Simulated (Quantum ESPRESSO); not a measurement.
# Bands of ZrO₂ along high-symmetry lines

ZrO₂, cubic, space group Fm3̄m (No. 225), a = 5.070 Å. These bands were computed with PBE in Quantum ESPRESSO (a plane-wave cutoff of 980 eV). Dots are the computed points. Zero is the top of the valence band.

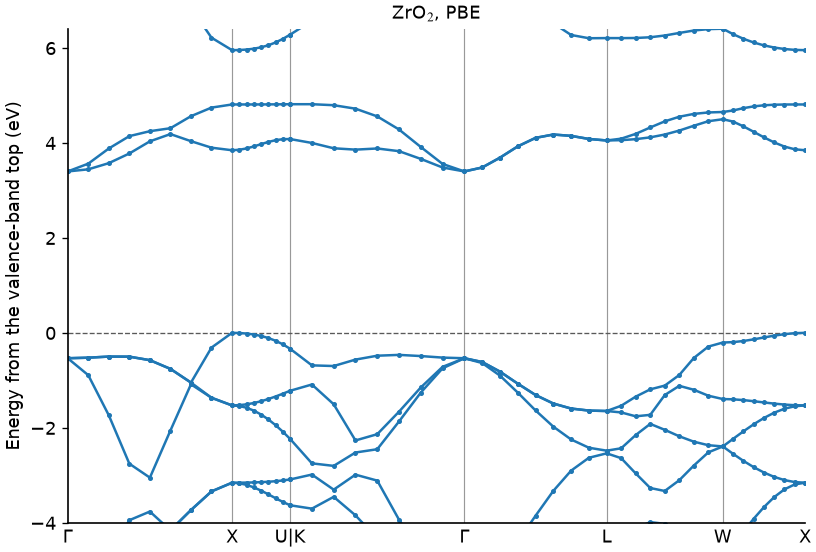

Along this path the valence-band top lies at X and the conduction-band bottom at Γ. The gap between them is 3.40 eV and indirect; the smallest vertical gap is 3.85 eV, at X. PBE as a rule gives too small a gap, so the measured one is probably larger.

| point | highest filled (eV) | lowest empty (eV) | difference (eV) |
| --- | --- | --- | --- |
| Γ | −0.53 | 3.40 | 3.93 |
| X | 0.00 | 3.85 | 3.85 |
| U | −0.34 | 4.08 | 4.42 |
| K | −0.34 | 4.08 | 4.42 |
| L | −1.65 | 4.05 | 5.70 |
| W | −0.20 | 4.50 | 4.70 |

Measured cost of this study's runs, whether or not they are used above (Quantum ESPRESSO's pw.x, PBE, ZrO2, 3 atoms, cutoff 72 Ry), all on 4 MPI ranks of Arm Neoverse V1, shared host:

| run | k-mesh | wall time |
| --- | --- | --- |
| SCF | 8×8×8 | 7.2 s |
| bands at fixed density | – | 3.1 s |

Each time is that of one step. Some steps read the files of earlier runs, which need not all be listed here.

[This study's Quantum ESPRESSO runs used version 7.5.]
